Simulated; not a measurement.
**VO2 (P4_2/mnm): Hubbard U and Hund's J by constrained RPA**

Aim: U, U′ and J for the V d shell of VO2 (P4_2/mnm).

Main program and level: unnamed code; non-magnetic LDA, then constrained RPA, plane waves, PAW.

The database entry behind the starting cell differs from later determinations by our own check (a about 0.6 % short), so it need not match the best structure at ambient conditions.

### 1. The structure

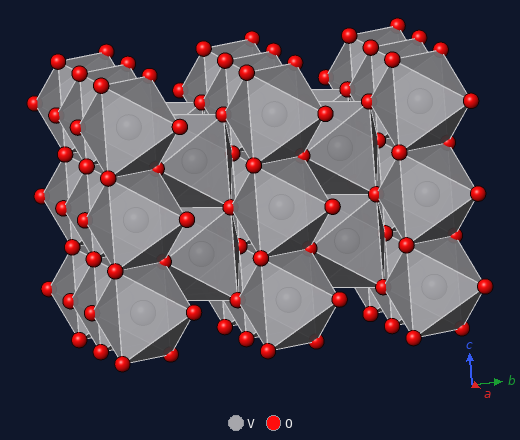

Start, viewed slightly off an axis; vanadium grey, oxygen red. 2×2×2 cells are drawn. Some periodic images of atoms are drawn too.

The cell and positions come from the Crystallography Open Database and are kept as given unless a step says otherwise. The program's search for lower electronic states was switched off, so nothing shows that the state found is the lowest. The default PAW set here is soft_2. Its files were made with PBE.

### 2. LDA bands and orbital weights

This step: DFT, LDA, plane waves, PAW.

Contents of input.yaml:

```yaml
crystal:
  lattice:
    - [2.265, 2.265, 3.20319372]
    - [-2.265, -2.265, 3.20319372]
    - [2.02868936, -2.02868936, 0.0]
  atoms:
    - { symbol: V, position: [0.0, 0.0, 0.0] }
    - { symbol: V, position: [0.5, 0.5, 0.5] }
    - { symbol: O, position: [0.305, 0.305, 0.0] }
    - { symbol: O, position: [0.195, 0.805, 0.5] }
    - { symbol: O, position: [0.695, 0.695, 0.0] }
    - { symbol: O, position: [0.805, 0.195, 0.5] }
kpoints:
  mp_grid: { grid: [8, 8, 12] }
  band_path:
    path:
      - [[0.0, 0.0, 0.0], [0.0, 0.5, 0.0], [0.5, 0.5, 0.0], [0.0, 0.0, 0.0], [0.0, 0.0, 0.5], [0.0, 0.5, 0.5], [0.5, 0.5, 0.5], [0.0, 0.0, 0.5]]
      - [[0.0, 0.5, 0.0], [0.0, 0.5, 0.5]]
      - [[0.5, 0.5, 0.0], [0.5, 0.5, 0.5]]
    npoints: 10
hamiltonian:
  xc: lda
scf:
  occupations: { method: gaussian, width: 0.08 }
  n_extra_bands: 24
  max_iter: 150
  lower_state_search: "off"
output:
  eigenvalues: true
  fatbands: true
  write_density: true
  write_potential: true
  elf: true
  volumetric_format: npy
```

Started as:

```
> dft run input.yaml --threads 8 --pin off --max-ram 14745MiB --backend cpu --events-out ev --progress --plain --runs-dir out
```

Numbers of over 12 decimals in the logs are rounded to 6 here.

Log:

```text
scf.n_extra_bands = 24 over 25 filled bands (N_el = 50.0): the run solves 49 bands
Engine: dft, aarch64-unknown-linux-gnu
Pseudopotentials: kind: paw
Pseudopotential: V, paw, valence charge 13, recommended cutoff 420 eV (normal), V.paw
Pseudopotential: O, paw, valence charge 6, recommended cutoff 420 eV (normal), O.paw
Functional definition: SPW92
  exchange = slater_x
  correlation = pw_c
Crystal: 6 atoms, lattice volume = 58.874 Å³
Basis set: ecut = 420 eV, 1153 PW (Γ)
Bands: 49, of which v1, the nominal top of the filled ones, is band 25 counted from 1 (24 counted from 0)
Symmetry: 16 space group operations
Space group: P42/mnm (ITA 136), of the structure as read, at distance tolerance 3.9e-5 Å
k-points: 105 of 768
Non-local potential: V, projectors of the file, l = 0: 3, l = 1: 2, l = 2: 3, l = 3: 1
Non-local potential: O, projectors of the file, l = 0: 2, l = 1: 2, l = 2: 1
PAW form: soft (Blöchl's): semilocal exchange-correlation on the pseudo side does not see the compensation charge
PAW frozen core: V, regenerated for the run's functional, and the local potential with it (the file was generated under x = pbe(κ = 0.804, μ = 0.219515), c = pbe(β = 0.066725))
PAW frozen core: O, regenerated for the run's functional, and the local potential with it (the file was generated under x = pbe(κ = 0.804, μ = 0.219515), c = pbe(β = 0.066725))
PAW one-centre angular grid: V, 590 points (default); XC on 64 Gauss nodes
PAW one-centre angular grid: O, 110 points (default); XC on 64 Gauss nodes
Initial density: superposition of atomic densities (neutral atoms: chi_scale 0, normalization atom), corrected by the library's trained network
Initial wavefunctions: pseudopotential atomic-orbital guess
Functional: x = slater, c = lda
SCF iter   1: F=—  HF=-7946.391934 eV  |F-HF|=—  |Δ(HF+E_count)|=         —  Δρ=2.76e-2  dr2=3.71e-1  ethr=1.77e-3  ⟨swp⟩=5.2  Hψ=19920  notcnv=0  defer=613
preconditioner: auto → LDOS  [metal: Δε(μ)=0.003 eV  Ē_g=18.651 eV  σ=0.080 eV  W_gap=0.02  n_scr=18 (ndim 8)  ℏωp=28.2 eV  f_vac=0.028  D(μ)=6.35/eV (n_scr^D=80)  β→1.0]
SCF iter   2: F=—  HF=-7946.338218 eV  |F-HF|=—  |Δ(HF+E_count)|=   5.37e-2  Δρ=1.54e-2  dr2=7.12e-2  ethr=7.41e-4  ⟨swp⟩=2.7  Hψ=8522  notcnv=0  defer=1572
SCF iter   3: F=—  HF=-7946.314050 eV  |F-HF|=—  |Δ(HF+E_count)|=   2.42e-2  Δρ=1.62e-3  dr2=1.09e-3  ethr=1.42e-4  ⟨swp⟩=2.0  Hψ=6295  notcnv=0  defer=1572
SCF iter   4: F=—  HF=-7946.313801 eV  |F-HF|=—  |Δ(HF+E_count)|=   2.48e-4  Δρ=2.96e-4  dr2=2.98e-5  ethr=2.17e-6  ⟨swp⟩=2.2  Hψ=5187  notcnv=0  defer=1572
SCF iter   5: F=—  HF=-7946.313799 eV  |F-HF|=—  |Δ(HF+E_count)|=   1.68e-6  Δρ=7.99e-5  dr2=1.42e-6  ethr=5.97e-8  ⟨swp⟩=2.8  Hψ=6089  notcnv=0  defer=1572
SCF iter   6: F=-7946.313799 eV  HF=-7946.313799 eV  |F-HF|=2.83e-9  |Δ(HF+E_count)|=   4.22e-7  Δρ=1.08e-5  dr2=3.01e-8  ethr=2.00e-10  ⟨swp⟩=9.4  Hψ=22515  notcnv=0
SCF 1 converged in 6 iterations: F = -7946.313799 eV  dr2 = 3.01e-8
  greatest PAW one-centre occupation: 1.000 electrons in one spin orbital (limit 2), on the V atom at site 1 (counted from 0), in its partial waves of l = 0
NSCF: frozen V_eff on 93 k-points
SCF converged after 6 iterations
Free energy (F): -7946.313799 eV
Harris-Foulkes:  -7946.313799 eV  (|F-HF|=2.83e-9)
Internal energy: -7946.292742 eV  (E = F + TS)
E sigma→0 (E₀):  -7946.303270 eV
Entropy (-TS):   -0.021057 eV (-3.510 meV/atom)
Fermi energy:    10.931378 eV
--- Per-component energies (eV) ---
  E_band       = -453.480158
  E_kinetic    = 1363.763033
  E_local      = -3571.439891  (includes V_loc(G=0)·N_el)
  E_nonlocal   = 107.974377
  E_hartree    = 1439.618148
  E_xc         = -547.254303
  E_vxc        = -700.834131  (∫ρ·V_xc dr)
  E_paw        = -2704.285673  (= ΣΔE_a)
  E_vpaw       = -532.184765  (= ΣTr[D̂ρ^β])
  E_aug_tail   = 0.010453  (compensation charges beyond the density's cutoff)
  E_ewald      = -4035.758872
  E_core_change = 1.079986  (= ΣΔE_core)
  E_smearing   = -0.021057  (= −TS)
  E_closure    = 0.000000  (closes the sum)
  Σ components = -7946.313799   (vs F -7946.313799, Δ=0.00e0)
--- Band table (eV; the first three rows and the last of 105) ---
  k-point 0: bands = [... 21 lower, 8.7133, 8.7133, 9.0949, 10.3489, 10.5439, 10.8597, 10.8597, 11.0241, ... 20 higher]
  k-point 1: bands = [... 21 lower, 8.5235, 8.5235, 9.0841, 10.5718, 10.6211, 10.9529, 10.9996, 10.9996, ... 20 higher]
  k-point 2: bands = [... 21 lower, 8.0574, 8.0574, 9.0002, 10.7741, 10.8024, 10.9782, 11.3189, 11.3189, ... 20 higher]
  k-point 104: bands = [... 21 lower, 7.7819, 8.3563, 8.3563, 11.1803, 11.1803, 11.5920, 11.5920, 11.6894, ... 20 higher]
```

The job ended after 4 s (8 threads of Arm Neoverse V1, shared host; peak memory 0.57 GiB).

The column dr2 measures how far the density is from self-consistency, as an energy; F and HF (Harris–Foulkes) agree once it is small.

The electronic bands at the labelled points (eV, zero at the Fermi level):

```csv
point,band 23,band 24,band 25,band 26,band 27,band 28,band 29,band 30
Γ,-2.22,-1.84,-0.58,-0.39,-0.07,-0.07,0.09,1.96
X,-2.57,-2.57,0.11,0.11,0.47,0.47,1.26,1.26
M,-2.94,-2.94,-0.57,-0.57,-0.05,-0.05,1.59,1.59
Γ,-2.22,-1.84,-0.58,-0.39,-0.07,-0.07,0.09,1.96
Z,-3.44,-3.44,0.61,0.61,0.63,0.63,1.29,1.29
R,-2.85,-2.85,-0.53,-0.53,0.64,0.64,1.54,1.54
A,-2.58,-2.58,0.25,0.25,0.66,0.66,0.76,0.76
Z,-3.44,-3.44,0.61,0.61,0.63,0.63,1.29,1.29
jump to X,-2.57,-2.57,0.11,0.11,0.47,0.47,1.26,1.26
R,-2.85,-2.85,-0.53,-0.53,0.64,0.64,1.54,1.54
jump to M,-2.94,-2.94,-0.57,-0.57,-0.05,-0.05,1.59,1.59
A,-2.58,-2.58,0.25,0.25,0.66,0.66,0.76,0.76
```

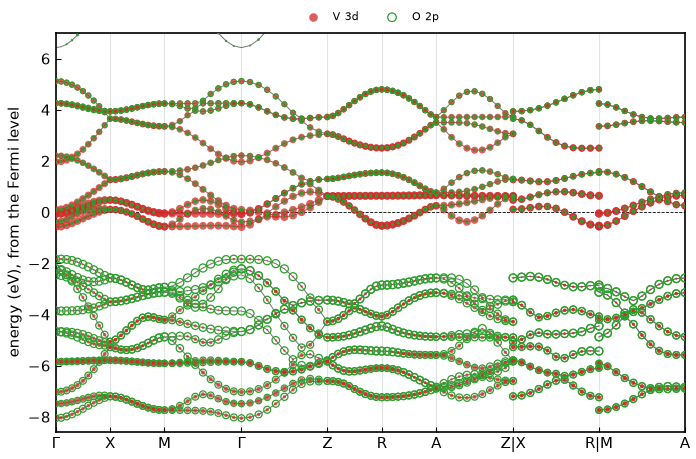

Electronic bands along the path; dots are coloured as in the legend, and their area grows with the weight.

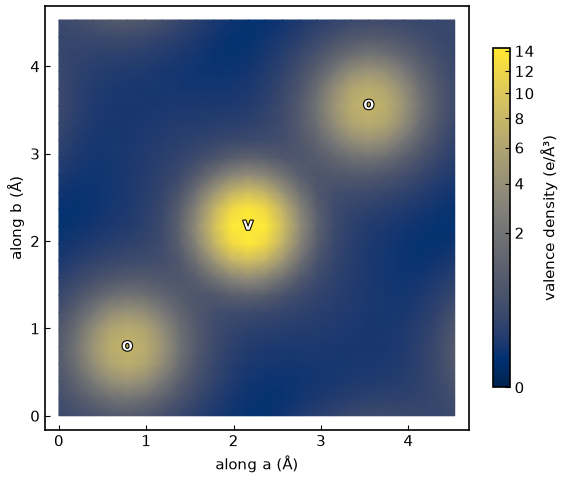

Valence density in the ab plane at fractional z = 0.000, with atoms of V and O within 0.2 Å of it. It is the smooth field of the valence electrons, not physical close to the nuclei. The map starts off the cell's origin, so that atoms lie inside it. The colour scale is stretched toward low values.

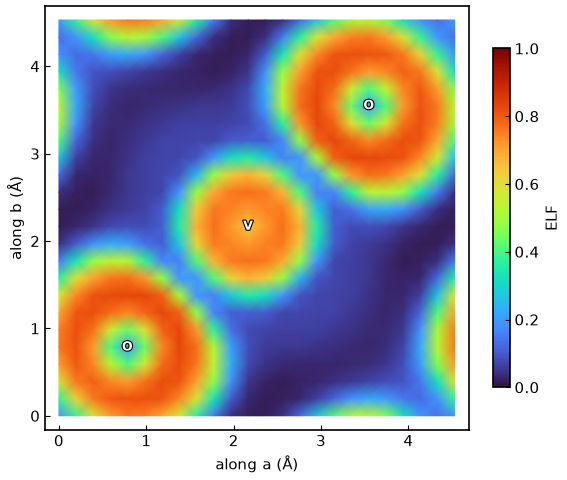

ELF in the ab plane at fractional z = 0.000, with atoms of V and O within 0.2 Å of it. It is the smooth field of the valence electrons, not physical close to the nuclei. The map starts off the cell's origin, so that atoms lie inside it.

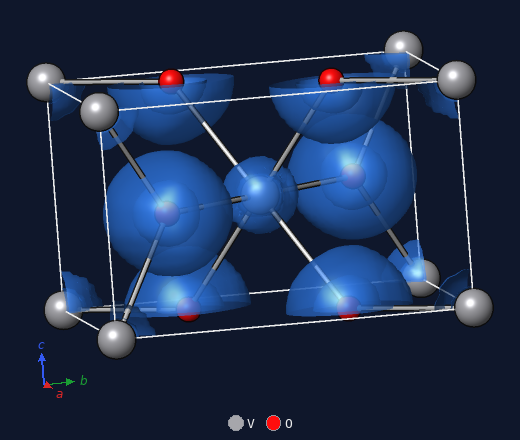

Surface of ELF = 0.75.

### 3. Constrained RPA: V d, bands v1 to c9, 4×4×6 mesh, medium accuracy

Constrained RPA screens the interaction with every transition except those inside the target bands, which a later many-body model would treat itself.

This step: constrained RPA on LDA, plane waves, PAW.

input.yaml, the sections that differ from step 2:

```yaml
kpoints:
  mp_grid: { grid: [8, 8, 12] }
output:
  crpa:
    kmesh: [4, 4, 6]
    target_bands: [v1, c9]
    projections: [{ species: V, l: d, shell: 3 }]
  local_orbitals:
    kmesh: [8, 8, 12]
    orbitals: [{ species: V, l: d, shell: 3 }]
    window: { bands: [v1, c9] }
    seedname: lo
# crystal, hamiltonian, scf: as in step 2
```

Log:

```text
[...]
Crystal: 6 atoms, lattice volume = 58.874 Å³
Basis set: ecut = 420 eV, 1153 PW (Γ)
Bands: 49, of which v1, the nominal top of the filled ones, is band 25 counted from 1 (24 counted from 0)
[... 1 set-up line as in the run before ...]
[...]
k-points: 105 of 768
[...]
SCF iter   1: F=—  HF=-7946.391934 eV  |F-HF|=—  |Δ(HF+E_count)|=         —  Δρ=2.76e-2  dr2=3.71e-1  ethr=1.77e-3  ⟨swp⟩=5.2  Hψ=19920  notcnv=0  defer=613
[...]
SCF iter   6: F=-7946.313799 eV  HF=-7946.313799 eV  |F-HF|=2.83e-9  |Δ(HF+E_count)|=   4.21e-7  Δρ=1.08e-5  dr2=3.01e-8  ethr=2.00e-10  ⟨swp⟩=9.2  Hψ=22403  notcnv=0
SCF 1 converged in 6 iterations: F = -7946.313799 eV  dr2 = 3.01e-8
[...]
NSCF: frozen V_eff on 109 k-points
[...]
cRPA screening: q 1/96
cRPA screening: q 2/96
cRPA screening: q 4/96 (q-point 3)
cRPA screening: q 6/96 (q-point 4)
cRPA screening: q 7/96
cRPA screening: q 11/96 (q-point 8)
cRPA screening: q 15/96 (q-point 9)
cRPA screening: q 19/96 (q-point 10)
cRPA screening: q 23/96 (q-point 11)
cRPA screening: q 27/96 (q-point 12)
cRPA screening: q 31/96 (q-point 13)
cRPA screening: q 33/96 (q-point 14)
cRPA screening: q 37/96 (q-point 15)
cRPA screening: q 41/96 (q-point 16)
cRPA screening: q 43/96 (q-point 31)
cRPA screening: q 45/96 (q-point 32)
cRPA screening: q 47/96 (q-point 33)
cRPA screening: q 49/96 (q-point 34)
cRPA screening: q 51/96 (q-point 35)
cRPA screening: q 53/96 (q-point 36)
cRPA screening: q 55/96 (q-point 37)
cRPA screening: q 59/96 (q-point 38)
cRPA screening: q 63/96 (q-point 39)
cRPA screening: q 67/96 (q-point 40)
cRPA screening: q 71/96 (q-point 41)
cRPA screening: q 75/96 (q-point 42)
cRPA screening: q 79/96 (q-point 43)
cRPA screening: q 81/96 (q-point 44)
cRPA screening: q 85/96 (q-point 45)
cRPA screening: q 89/96 (q-point 46)
cRPA screening: q 91/96 (q-point 61)
cRPA screening: q 92/96 (q-point 62)
cRPA screening: q 94/96 (q-point 63)
cRPA screening: q 96/96 (q-point 64)
SCF converged after 6 iterations
Free energy (F): -7946.313799 eV
[...]
Internal energy: -7946.292742 eV  (E = F + TS)
E sigma→0 (E₀):  -7946.303270 eV
Entropy (-TS):   -0.021057 eV (-3.510 meV/atom)
Fermi energy:    10.931378 eV
[...]
--- Band table (eV; the first three rows and the last of 105) ---
  k-point 0: bands = [... 21 lower, 8.7133, 8.7133, 9.0949, 10.3489, 10.5439, 10.8597, 10.8597, 11.0241, ... 20 higher]
  k-point 1: bands = [... 21 lower, 8.5235, 8.5235, 9.0841, 10.5718, 10.6211, 10.9529, 10.9996, 10.9996, ... 20 higher]
  k-point 2: bands = [... 21 lower, 8.0574, 8.0574, 9.0002, 10.7741, 10.8024, 10.9782, 11.3189, 11.3189, ... 20 higher]
  k-point 104: bands = [... 21 lower, 7.7819, 8.3563, 8.3563, 11.1803, 11.1803, 11.5920, 11.5920, 11.6894, ... 20 higher]
--- cRPA (band scheme, projected local orbitals): target bands 25..34 (1-based), 10 Wannier function(s), 4×4×6 mesh, 68 bands' worth read of 73 solved, ecut_chi 136.0 eV, v(q+G=0) probe_charge, pair densities all_electron ---
  bands read: the sum over 68 bands ends inside a degenerate multiplet in 2 slots, whose members it reads at an even weight; the widest, k=2: bands 68 to 69 (counted from 1) at 1/2 each
  χ-basis size per q: N_G = 200..228
  window electrons = 2.0000, filled by tetrahedron_uncorrected; constrained ε̄⁻¹(q = 0, 0) head = 0.147839; min gauge Gram eig = 0.5577
  Kanamori averages over each shell's own Wannier functions (sites counted from 0, functions from 1):
  Each shell's averages of U are screened by what lies outside the whole window alone: parameters of one model of all the shells.
    Site 0, 3D, 5 of 5 d orbitals (Wannier functions 1, 2, 3, 4, 5; wannier90's mr 1, 2, 3, 4, 5):
      screened: U = 3.2757 eV, U' = 2.4146 eV, J = 0.4112 eV
      screened, to within: U = 3.1e-3 eV, U' = 3.1e-3 eV, J = 5.2e-4 eV
      bare: V = 16.9268 eV, V' = 15.7250 eV, J = 0.5501 eV
[...]
screened: U = 3.2485 eV, U' = 2.4214 eV, J = 0.4180 eV
      screened, to within: U = 3.0e-3 eV, U' = 3.0e-3 eV, J = 5.4e-4 eV
      bare: V = 16.8519 eV, V' = 15.7437 eV, J = 0.5689 eV
  Hermiticity witness max|P − P†| over intra, direct and exchange elements: 1.24e-14 eV (screened), 3.47e-18 eV (bare)
  Reality witness max|Im| over intra, direct and exchange elements: 4.62e-12 eV (screened), 2.15e-13 eV (bare)
```

Run time: 8.6 min. Hardware: 8 threads; peak memory 0.89 GiB.

This step gave:

- U: 3.276 eV
- U prime (inter-orbital): 2.415 eV
- J: 0.4112 eV
- bare V: 16.93 eV
- bare J: 0.5501 eV
- stated bound on U: 0.003016 eV
- U over bare V: 0.1935
- electrons in the window: 2.000
- head of the constrained inverse dielectric matrix: 0.1478
- least eigenvalue of the projection's overlap: 0.5577
- target functions: 10
- bands in the sums: 68
- r.m.s. miss of the model bands: 1.68e-4 eV
- width of the target bands: 5.704 eV
- weight of the projected orbitals in the window: 0.7572

On the V d shell, screening brings the on-site interaction from 16.9 eV down to U = 3.28 eV.

Kanamori averages over each shell's functions. Crpa shells, by row:

```csv
site,element,shell,orbitals,U (eV),U' (eV),J (eV),bare V (eV),bare V' (eV),bare J (eV),bound on U (eV)
1,V,3D,5,3.276,2.415,0.4112,16.93,15.72,0.5501,0.003016
2,V,3D,5,3.249,2.421,0.418,16.85,15.74,0.5689,0.002946
```

Projected local orbitals of the target window. The electronic bands at the labelled points (eV, zero at the Fermi level; # counts the bands kept):

```csv
point,#1,#2,#3,#4,#5,#6
Γ,-0.58,-0.39,-0.07,-0.07,0.09,1.96
X,0.11,0.11,0.47,0.47,1.26,1.26
M,-0.57,-0.57,-0.05,-0.05,1.59,1.59
Γ,-0.58,-0.39,-0.07,-0.07,0.09,1.96
Z,0.61,0.61,0.63,0.63,1.29,1.29
R,-0.53,-0.53,0.64,0.64,1.54,1.54
A,0.25,0.25,0.66,0.66,0.76,0.76
Z,0.61,0.61,0.63,0.63,1.29,1.29
jump to X,0.11,0.11,0.47,0.47,1.26,1.26
R,-0.53,-0.53,0.64,0.64,1.54,1.54
jump to M,-0.57,-0.57,-0.05,-0.05,1.59,1.59
A,0.25,0.25,0.66,0.66,0.76,0.76
```

The same for Kohn-Sham, solved directly:

```csv
point,#1,#2,#3,#4,#5,#6
Γ,-0.58,-0.39,-0.07,-0.07,0.09,1.96
X,0.11,0.11,0.47,0.47,1.26,1.26
M,-0.57,-0.57,-0.05,-0.05,1.59,1.59
Γ,-0.58,-0.39,-0.07,-0.07,0.09,1.96
Z,0.61,0.61,0.63,0.63,1.29,1.29
R,-0.53,-0.53,0.64,0.64,1.54,1.54
A,0.25,0.25,0.66,0.66,0.76,0.76
Z,0.61,0.61,0.63,0.63,1.29,1.29
X,0.11,0.11,0.47,0.47,1.26,1.26
R,-0.53,-0.53,0.64,0.64,1.54,1.54
M,-0.57,-0.57,-0.05,-0.05,1.59,1.59
A,0.25,0.25,0.66,0.66,0.76,0.76
```

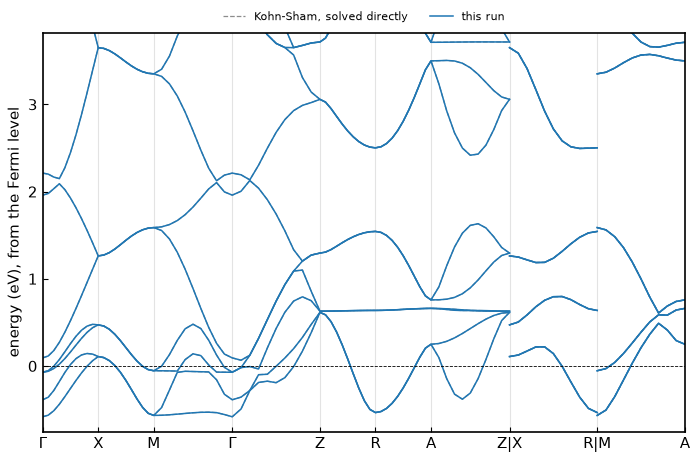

Electronic bands along the path; dashed: Kohn-Sham, solved directly.

Onsite levels, by row:

```csv
orbital,level less Fermi level (eV)
V1 dz2,3.301
V1 dxz,0.7648
V1 dyz,0.7648
V1 dx2-y2,3.609
V1 dxy,0.5887
V2 dz2,1.188
V2 dxz,2.23
V2 dyz,2.23
V2 dx2-y2,0.6788
V2 dxy,2.702
```

Largest distinct elements between sites. Hoppings, by row:

```csv
from,to,cell,distance (Å),t (eV)
V2 dz2,V2 dz2,0 0 -1,2.869,-0.3907
V1 dxy,V1 dz2,0 0 1,2.869,0.3281
V2 dxy,V1 dxy,0 1 1,3.51,0.3141
V2 dxy,V1 dz2,0 0 0,3.51,0.2984
V2 dx2-y2,V1 dx2-y2,0 1 0,3.51,0.2578
V1 dx2-y2,V2 dxy,0 -1 -1,3.51,0.2552
V1 dz2,V2 dz2,0 0 -1,3.51,0.2234
V2 dxy,V2 dxy,0 0 -1,2.869,0.2171
V1 dyz,V2 dxz,0 0 -1,3.51,-0.2031
V1 dxz,V1 dyz,0 0 1,2.869,0.1963
V1 dxz,V2 dyz,0 -1 0,3.51,-0.181
V2 dxz,V1 dxz,1 0 1,3.51,-0.1764
```

### 4. Results

```json
{
 "V d": "U 3.28 eV, U′ 2.41 eV, J 0.41 eV, bare V 16.9 eV",
 "method": "constrained RPA on non-magnetic LDA, 4×4×6 mesh, static; search for lower states off"
}
```

In words: For V d, screening cuts the on-site interaction from 16.93 eV to 3.28 eV (19 %), while J goes only from 0.55 eV to 0.41 eV: the monopole is screened far more than the multipoles. U − 2J differs from U′ by +0.04 eV, so the Kanamori relation holds well. U is 0.57 times the width of the target bands. The parent state is non-magnetic and the interaction static (zero frequency); U depends on the window and the orbitals, so it belongs to this model alone. The bands cross the Fermi level under this constraint, which need not be the crystal's state: magnetic order, correlation or a lattice distortion may open a gap.

[Paths, hosts, dates, memory and timing lines, banners, echoed tables and standing remarks are left out of the program output.]

[Logs are printed without paths, hosts, clocks, repeated set-up lines and the standing remarks that a program may print on its own settings, such as how far it seeks lower states.]

[Runs of the session that timed out or met a known fault of the program may be left out.]

[Hosts, paths, dates, database ids (printed as entryN), source tags and the programs' standing remarks are cut or masked in the printed files.]
